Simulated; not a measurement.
# Field-gradient calculation of CsH

The run: field-gradient calculation of CsH (Pm-3m, 2 atoms in the cell). Method and program: DFT, LDA, PAW with the program's default frozen-core files, scalar-relativistic, no spin polarisation.

The structure derives from a Materials Project entry. Its volume is 1.04 times that of the source entry. It belongs to a series of runs on one base structure; here: functional lda, volume scaled by 1.04, PAW files.

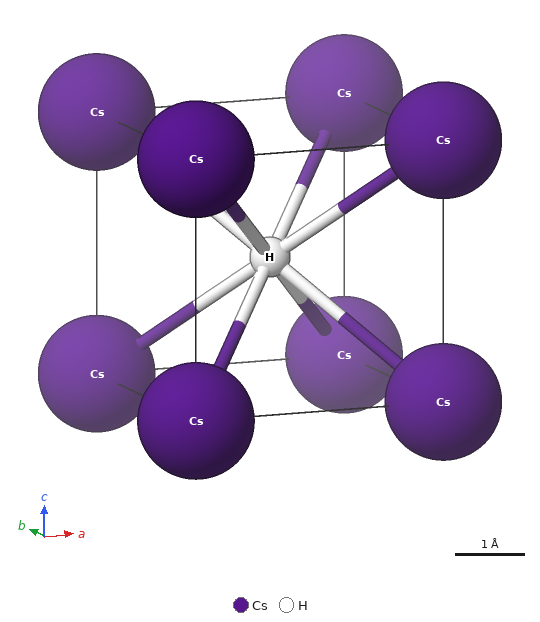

*The structure as given in the input (ball-and-stick view of the cell of the calculation, seen slightly off an axis).*

## Results in brief

- outcome: converged
- space group (tolerance 0.01 Å): Pm-3m (221)
- electrons treated: 10
- free energy: −5520.8770 eV
- Fermi energy: 5.036 eV
- gap on the k-point mesh: 2.21 eV
- pressure: −2.25 GPa
- field gradient V_zz (10²¹ V/m²): zero at all sites
- largest force (length of the vector): under 0.001 eV/Å
- hardware: 1 thread of Arm Neoverse V1, 24 GiB of memory available, shared host
- wall time: 2.6 s
- peak memory: 0.34 GiB

## Remarks

Warnings of the run: the field gradients leave out spin–orbit coupling.

## The input
```yaml
crystal:
  lattice:
    - [3.8686565199, 0.0, 0.0]
    - [0.0, 3.8686565199, 0.0]
    - [0.0, 0.0, 3.8686565199]
  atoms:
    - { symbol: Cs, position: [0.0, 0.0, 0.0] }
    - { symbol: H, position: [0.5, 0.5, 0.5] }
kpoints:
  mp_grid: { grid: [8, 8, 8] }
scf:
  occupations: { method: fermi_dirac, width: 0.01 }
hamiltonian:
  xc: lda
  pseudopotentials: { kind: paw }
output:
  forces: true
  stress: true
  eigenvalues: true
  efg: { contact_densities: true }
```

Command:
```bash
dft run input.yaml --threads 1 --pin off --max-ram 2048MiB --backend cpu --events-out ev --progress --plain --runs-dir out
```

## What the program printed
```
Cs: output.efg is read without spin–orbit coupling, which moves field gradients at and beside such atoms by some per cent and up to a factor of two; PAW files take it under magnetization.noncollinear and magnetization.spin_orbit
Engine: dft, aarch64-unknown-linux-gnu
Pseudopotentials: kind: paw
Pseudopotential: Cs, paw, valence charge 9, recommended cutoff 420 eV (normal), Cs.paw
Pseudopotential: H, paw, valence charge 1, recommended cutoff 420 eV (normal), H.paw
Functional definition: SPW92
  exchange = slater_x
  correlation = pw_c
Crystal: 2 atoms, lattice volume = 57.900 Å³
Basis set: ecut = 420 eV, 1141 PW (Γ)
Bands: 9, of which v1, the nominal top of the filled ones, is band 5 counted from 1 (4 counted from 0)
Symmetry: 48 space group operations
Space group: Pm-3m (ITA 221), of the structure as read, at distance tolerance 3.9e-5 Å
k-points: 35 of 512
Non-local potential: Cs, projectors of the file, l = 0: 3, l = 1: 2, l = 2: 2, l = 3: 2
Non-local potential: H, projectors of the file, l = 0: 2, l = 1: 1
PAW form: soft (Blöchl's): semilocal exchange-correlation on the pseudo side does not see the compensation charge
PAW frozen core: Cs, regenerated for the run's functional, and the local potential with it (the file was generated under x = pbe(κ = 0.804, μ = 0.2195149727645171), c = pbe(β = 0.06672455060314922))
PAW one-centre angular grid: Cs, 194 points (default); XC on 64 Gauss nodes
PAW one-centre angular grid: H, 110 points (default); XC on 64 Gauss nodes
Initial density: superposition of atomic densities (neutral atoms: chi_scale 0, normalization atom), corrected by the library's trained network
Initial wavefunctions: pseudopotential atomic-orbital guess
Functional: x = slater, c = lda
SCF iter   1: F=—  HF=-5520.895258 eV  |F-HF|=—  |Δ(HF+E_count)|=         —  Δρ=8.59e-3  dr2=5.14e-2  ethr=1.77e-3  ⟨swp⟩=6.9  Hψ=2735  notcnv=0
preconditioner: auto → none  [insulator: Δε(μ)=1.934 eV  Ē_g=11.548 eV  σ=0.010 eV  W_gap=1.00  n_scr=6 (ndim 8)  ℏωp=13.8 eV  f_vac=0.000  D(μ)=0.00/eV (n_scr^D=0)  ε∞_Penn≈2.4]
SCF iter   2: F=—  HF=-5520.877262 eV  |F-HF|=—  |Δ(HF+E_count)|=   1.80e-2  Δρ=1.42e-3  dr2=1.00e-3  ethr=5.14e-4  ⟨swp⟩=2.0  Hψ=730  notcnv=0
SCF iter   3: F=—  HF=-5520.877054 eV  |F-HF|=—  |Δ(HF+E_count)|=   2.09e-4  Δρ=5.68e-4  dr2=1.29e-4  ethr=1.00e-5  ⟨swp⟩=2.0  Hψ=419  notcnv=0
SCF iter   4: F=—  HF=-5520.877042 eV  |F-HF|=—  |Δ(HF+E_count)|=   1.18e-5  Δρ=8.13e-5  dr2=1.66e-6  ethr=1.29e-6  ⟨swp⟩=2.1  Hψ=454  notcnv=0
SCF iter   5: F=—  HF=-5520.877042 eV  |F-HF|=—  |Δ(HF+E_count)|=   2.84e-7  Δρ=1.70e-5  dr2=1.64e-7  ethr=1.66e-8  ⟨swp⟩=2.0  Hψ=455  notcnv=0
SCF iter   6: F=-5520.877042 eV  HF=-5520.877042 eV  |F-HF|=6.98e-10  |Δ(HF+E_count)|=   7.96e-8  Δρ=1.80e-6  dr2=1.54e-9  ethr=1.00e-9  ⟨swp⟩=5.0  Hψ=1621  notcnv=0
SCF 1 converged in 6 iterations: F = -5520.877042 eV  dr2 = 1.54e-9
  greatest PAW one-centre occupation: 0.928 electrons in one spin orbital (limit 2), on the Cs atom at site 0 (counted from 0), in its partial waves of l = 0
SCF converged after 6 iterations
Free energy (F): -5520.877042 eV
Harris-Foulkes:  -5520.877042 eV  (|F-HF|=6.98e-10)
Internal energy: -5520.877042 eV  (E = F + TS)
E sigma→0 (E₀):  -5520.877042 eV
Fermi energy:    5.035889 eV
--- Per-component energies (eV) ---
  E_band       = -57.107322
  E_kinetic    = 154.325293
  E_local      = -245.751284  (includes V_loc(G=0)·N_el)
  E_nonlocal   = 33.671492
  E_hartree    = 80.947468
  E_xc         = -181.253698
  E_vxc        = -137.644787  (∫ρ·V_xc dr)
  E_paw        = -4903.229202  (= ΣΔE_a)
  E_vpaw       = -23.602433  (= ΣTr[D̂ρ^β])
  E_aug_tail   = -0.000988  (compensation charges beyond the density's cutoff)
  E_ewald      = -459.856678
  E_core_change = 0.270556  (= ΣΔE_core)
  E_smearing   = -0.000000  (= −TS)
  E_closure    = 0.000000  (closes the sum)
  Σ components = -5520.877042   (vs F -5520.877042, Δ=0.00e0)
--- Forces (eV/Å), atoms counted from 1 ---
  atom   1  Cs     0.00000000    -0.00000000    -0.00000000
  atom   2  H      0.00000000     0.00000000     0.00000000
  max |Σ_I F_I| component: 3.85e-30 eV/Å
--- Stress (GPa, compression-positive) ---
       -2.249927      -0.000000       0.000000
        0.000000      -2.249927       0.000000
        0.000000       0.000000      -2.249927
  P = ⅓ Tr σ = -2.2499 GPa (-22.499 kbar)
--- PAW observables at the nuclei: V_zz in 10²¹ V/m², potentials from the cell's mean, atoms counted from 1 ---
  atom   1  Cs V_zz =    -0.000000   η = 0.0000   by run symmetry: forbidden
            electrostatic potential = -9372.815301 V   contact ρ = 1893245.701250 e/Å³
  atom   2  H  V_zz =    -0.000000   η = 0.0000   by run symmetry: forbidden
            electrostatic potential = -41.599714 V   contact ρ = 2.320749 e/Å³
--- Band table (eV; the first three rows and the last of 35) ---
  k-point 0: bands = ["-18.0091", "-4.0743", "-4.0743", "-4.0743", "1.8453", "7.0298", "7.0298", "10.6016", "13.0651"]
  k-point 1: bands = ["-17.9895", "-4.3246", "-4.0536", "-4.0536", "2.0816", "7.1200", "7.3123", "10.1754", "11.8696"]
  k-point 2: bands = ["-17.9412", "-4.8574", "-4.0031", "-4.0031", "2.6389", "7.3629", "7.3678", "10.3266", "10.7443"]
  k-point 34: bands = ["-17.6137", "-4.9953", "-4.9953", "-4.9953", "3.9351", "6.4382", "6.4382", "6.4382", "14.3449"]
```

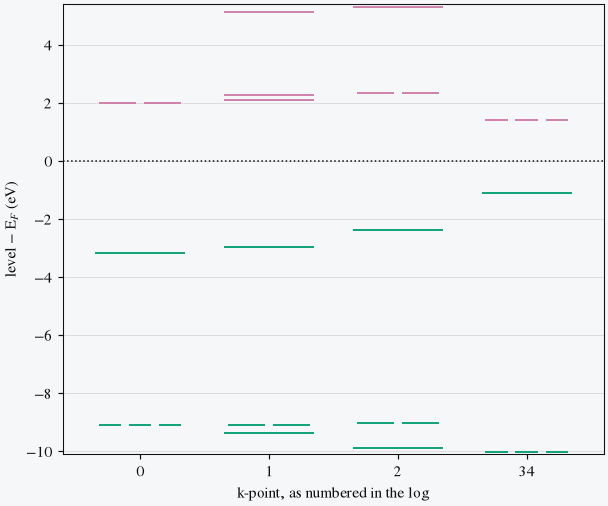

*Kohn–Sham levels near the Fermi level (dotted) at the few k-points that the log prints; levels within 0.02 eV of each other stand side by side.*

Among these points the highest filled and lowest empty levels are 2.50 eV apart; the gap on the full mesh, 2.21 eV, has an edge at a point that isn't printed.
